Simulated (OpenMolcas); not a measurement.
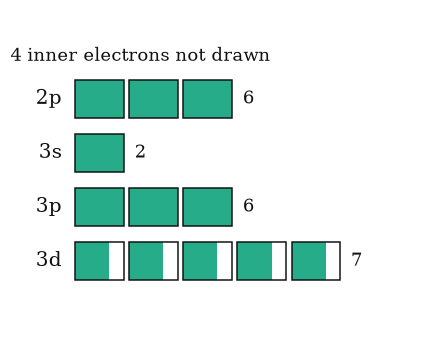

The outer shells of the leading configuration of the lowest level: a box for each of the 2l + 1 orbitals, shaded by the share of the shell that is filled, with the electron count at the right.

# Multiconfigurational calculation for Co²⁺ (part 1 of 2)

- system: Co²⁺, among 5 point charges of −2 e at 2.07 Å, square pyramid (C4v), axial distortion 1.17, whose field is part of the energies.
- method: state-averaged CASSCF, active space 7 electrons in the shell 3d, basis ANO-RCC-VTZP, DKH2 scalar Hamiltonian, spin-orbit coupling by RASSI with atomic mean-field integrals (OpenMolcas)

Input file:
```
&GATEWAY
Coord
1

Co 0.0 0.0 0.0
Basis=ANO-RCC-VTZP
Group=NoSym
NoMove
AngMom=0.0 0.0 0.0
AMFI
XField
5 Angstrom 0
2.070000 0.000000 0.000000 -2.000000
0.000000 2.070000 0.000000 -2.000000
-2.070000 0.000000 0.000000 -2.000000
0.000000 -2.070000 0.000000 -2.000000
0.000000 0.000000 2.421900 -2.000000
&SEWARD
&RASSCF
FileOrb=start.orb
Symmetry=1
Spin=4
nActEl=7 0 0
Inactive=9
Ras2=5
CIRoot=10 10 1
SDav=10
CIMx=300
Iter=120 100
PrWF=0.3
OrbListing=Nothing
MaxOrb=0
SupSym
1
15 10 11 12 13 14 27 28 29 30 31 32 33 34 35 36
>>> COPY $Project.JobIph JOB001
&RASSCF
FileOrb=start.orb
Symmetry=1
Spin=2
nActEl=7 0 0
Inactive=9
Ras2=5
CIRoot=40 40 1
SDav=40
CIMx=300
Iter=120 100
PrWF=0.3
OrbListing=Nothing
MaxOrb=0
SupSym
1
15 10 11 12 13 14 27 28 29 30 31 32 33 34 35 36
>>> COPY $Project.JobIph JOB002
&RASSI
NrOfJobIphs=2 10 40
1 2 3 4 5 6 7 8 9 10
1 2 3 4 5 6 7 8 9 10 11 12 13 14 15 16 17 18 19 20 21 22 23 24 25 26 27
28 29 30 31 32 33 34 35 36 37 38 39 40
IphNames
JOB001
JOB002
EJob
SpinOrbit
DIPRint=1.0
SOCoupling=1000.0
Subsets=2
Property=9
'ANGMOM' 1 'ANGMOM' 2 'ANGMOM' 3 'MLTPL  1' 1 'MLTPL  1' 2 'MLTPL  1' 3
'AMFI' 1 'AMFI' 2 'AMFI' 3
SOProperty=3
'ANGMOM' 1 'ANGMOM' 2 'ANGMOM' 3
```

The file start.orb holds starting orbitals from an earlier step. A driver script formed the levels outside the program, from RASSI's spin-orbit matrix and the active-space energies, averaged over the components of each term or state.

Launched with:
```bash
OMP_NUM_THREADS=1 MOLCAS_MEM=1689 MOLCAS_PROJECT=a pymolcas a.inp > a.log  # once for each step of the input, in one work folder
```

The program's output (extracts):
```
--- SEWARD ---
Basis set label: CO.ANO-RCC...6S5P3D2F1G.

      Electronic valence basis set:
      ------------------
      Associated Effective Charge  27.000000 au
      Associated Actual Charge     27.000000 au
      Nuclear Model: Point charge

      Shell  nPrim  nBasis  Cartesian Spherical Contaminant
         s      21       6        X
         p      15       5        X
         d      10       3                 X
         f       6       2                 X
         g       4       1                 X
                  Relativistic Douglas-Kroll-Hess integrals:
                    - DKH order of Hamiltonian: 2
                    - DKH order of Properties : 0
                  Atomic mean-field integrals
--- RASSCF ---
Wave function specifications:
      -----------------------------

      Number of closed shell electrons          18
      Number of electrons in active shells       7
      Max number of holes in RAS1 space          0
      Max nr of electrons in RAS3 space          0
      Number of inactive orbitals                9
      Number of active orbitals                  5
      Number of secondary orbitals              45
      Spin quantum number                      1.5
      State symmetry                             1
Orbital specifications:
      -----------------------

      Symmetry species                           1
                                                 a
      Frozen orbitals                            0
      Inactive orbitals                          9
      Active orbitals                            5
      RAS1 orbitals                              0
      RAS2 orbitals                              5
      RAS3 orbitals                              0
      Secondary orbitals                        45
      Deleted orbitals                           0
      Number of basis functions                 59
      Number of CSFs                            10
      Number of root(s) required                10
      Iter CI   SX   CI       RASSCF       Energy    max ROT     max BLB   max BLB  Level Ln srch  Step   QN
          iter iter root      energy       change     param      element    value   shift minimum  type update
 Nr of preliminary CI iterations:   1
      Total energies have been shifted. Add                -1000.00 au
        1   1   12    0  -395.89211279    0.00E+00  -1.12E-01*  14  31 1  2.86E-01*  0.00   0.00    SX    NO
        2   1   14    0  -395.91654141   -2.44E-02*  6.56E-02    9  23 1  2.30E-01*  0.22   0.00    SX    NO
        3   1   13    0  -395.93261323   -1.61E-02*  5.31E-02    8  22 1 -1.64E-01*  0.00   0.00    SX    NO
        4   1   14    0  -395.93629084   -3.68E-03* -4.78E-02    9  23 1  1.44E-01*  0.18   0.00    SX    NO
        5   1   13    0  -395.94249030   -6.20E-03*  1.94E-02    9  23 1 -1.20E-01*  0.02   0.56    LS   YES
        6   1   12    0  -395.95364378   -1.12E-02*  1.94E-03    8  22 1 -1.22E-02*  0.09   1.09    QN   YES
        7   1    9    0  -395.95373030   -8.65E-05* -1.68E-04    7  21 1 -6.01E-04*  0.09   1.03    QN   YES
        8   1    7    0  -395.95373057   -2.75E-07*  3.98E-05   13  30 1 -8.20E-05   0.09   1.13    QN   YES
        9   1    6    0  -395.95373058   -1.13E-08* -5.71E-06   11  28 1 -1.30E-05   0.09   1.10    QN   YES
       10   1    4    0  -395.95373058   -2.23E-10   7.75E-07    7  21 1  2.25E-06   0.09   1.08    QN   YES
      Convergence after 10 iterations
       11   1    4    0  -395.95373058   -5.00E-12   7.75E-07   12  29 1  3.88E-07   0.09   1.08    QN   YES
      Natural orbitals and occupation numbers for root  1
      sym 1:   1.063053   1.936947   1.000000   1.936947   1.063053
      Natural orbitals and occupation numbers for root  2
      sym 1:   1.127434   1.127434   1.872566   1.872566   1.000000
      Natural orbitals and occupation numbers for root  3
      sym 1:   1.872566   1.872566   1.127434   1.127434   1.000000
::    RASSCF root number  1 Total energy:  -1395.99954843
::    RASSCF root number  2 Total energy:  -1395.99103439
::    RASSCF root number  3 Total energy:  -1395.99103439
::    RASSCF root number  4 Total energy:  -1395.98004892
::    RASSCF root number  5 Total energy:  -1395.97190425
::    RASSCF root number  6 Total energy:  -1395.97190425
::    RASSCF root number  7 Total energy:  -1395.96138854
::    RASSCF root number  8 Total energy:  -1395.90472303
::    RASSCF root number  9 Total energy:  -1395.90472303
::    RASSCF root number 10 Total energy:  -1395.86099657
--- RASSCF ---
Wave function specifications:
      -----------------------------

      Number of closed shell electrons          18
      Number of electrons in active shells       7
      Max number of holes in RAS1 space          0
      Max nr of electrons in RAS3 space          0
      Number of inactive orbitals                9
      Number of active orbitals                  5
      Number of secondary orbitals              45
      Spin quantum number                      0.5
      State symmetry                             1
Orbital specifications:
      -----------------------

      Symmetry species                           1
                                                 a
      Frozen orbitals                            0
      Inactive orbitals                          9
      Active orbitals                            5
      RAS1 orbitals                              0
      RAS2 orbitals                              5
      RAS3 orbitals                              0
      Secondary orbitals                        45
      Deleted orbitals                           0
      Number of basis functions                 59
      Number of CSFs                            40
      Number of root(s) required                40
      Iter CI   SX   CI       RASSCF       Energy    max ROT     max BLB   max BLB  Level Ln srch  Step   QN
          iter iter root      energy       change     param      element    value   shift minimum  type update
 Nr of preliminary CI iterations:   1
      Total energies have been shifted. Add                -1000.00 au
        1   1   10    0  -395.83230893    0.00E+00   7.74E-03   14  31 1 -1.61E-02*  0.09   0.00    SX    NO
        2   1   12    0  -395.83249393   -1.85E-04* -5.04E-03    7  23 1 -1.71E-02*  0.07   0.00    SX    NO
        3   1   12    0  -395.83252624   -3.23E-05*  4.84E-03    7  23 1  1.27E-02*  0.09   0.00    SX    NO
        4   1   12    0  -395.83255279   -2.65E-05*  4.36E-03    7  23 1 -1.20E-02*  0.07   0.00    SX    NO
        5   1   12    0  -395.83257202   -1.92E-05* -2.07E-03    7  23 1  1.09E-02*  0.08   0.52    LS   YES
        6   1    7    0  -395.83267275   -1.01E-04*  3.48E-05   11  28 1 -8.99E-05   0.08   1.01    QN   YES
        7   1    5    0  -395.83267277   -1.22E-08*  1.44E-06    7  23 1 -1.33E-05   0.08   1.04    QN   YES
        8   1    3    0  -395.83267277   -1.20E-10  -2.55E-07    7  23 1 -2.16E-06   0.08   1.16    QN   YES
      Convergence after  8 iterations
        9   1    3    0  -395.83267277   -4.09E-12  -2.55E-07    7  23 1 -2.00E-07   0.08   1.16    QN   YES
      Natural orbitals and occupation numbers for root  1
      sym 1:   1.808337   1.897592   1.897592   1.074213   0.322266
      Natural orbitals and occupation numbers for root  2
      sym 1:   1.102395   1.845667   1.845667   1.154330   1.051940
      Natural orbitals and occupation numbers for root  3
      sym 1:   1.843781   1.237245   1.683305   1.721563   0.514106
::    RASSCF root number  1 Total energy:  -1395.91751298
::    RASSCF root number  2 Total energy:  -1395.91060613
::    RASSCF root number  3 Total energy:  -1395.90676916
::    RASSCF root number  4 Total energy:  -1395.90676916
::    RASSCF root number  5 Total energy:  -1395.90076353
::    RASSCF root number  6 Total energy:  -1395.89761914
::    RASSCF root number  7 Total energy:  -1395.89761914
::    RASSCF root number  8 Total energy:  -1395.89686521
::    RASSCF root number  9 Total energy:  -1395.89321943
::    RASSCF root number 10 Total energy:  -1395.88927898
::    RASSCF root number 11 Total energy:  -1395.88927898
::    RASSCF root number 12 Total energy:  -1395.88113222
::    RASSCF root number 13 Total energy:  -1395.87617973
::    RASSCF root number 14 Total energy:  -1395.87617973
::    RASSCF root number 15 Total energy:  -1395.87234213
::    RASSCF root number 16 Total energy:  -1395.87013813
::    RASSCF root number 17 Total energy:  -1395.86585273
::    RASSCF root number 18 Total energy:  -1395.86585273
::    RASSCF root number 19 Total energy:  -1395.86421079
::    RASSCF root number 20 Total energy:  -1395.85921354
::    RASSCF root number 21 Total energy:  -1395.85445562
::    RASSCF root number 22 Total energy:  -1395.85369033
::    RASSCF root number 23 Total energy:  -1395.85239247
::    RASSCF root number 24 Total energy:  -1395.85239247
::    RASSCF root number 25 Total energy:  -1395.85210114
::    RASSCF root number 26 Total energy:  -1395.84777392
::    RASSCF root number 27 Total energy:  -1395.84704686
::    RASSCF root number 28 Total energy:  -1395.84704686
::    RASSCF root number 29 Total energy:  -1395.78951039
::    RASSCF root number 30 Total energy:  -1395.78951039
```

(Continued in part 2.) Outcome of the run: converged.

Timing: the OpenMolcas run behind this took 13 s (wall time) on one thread of Arm Neoverse V1. The host was shared with other jobs.
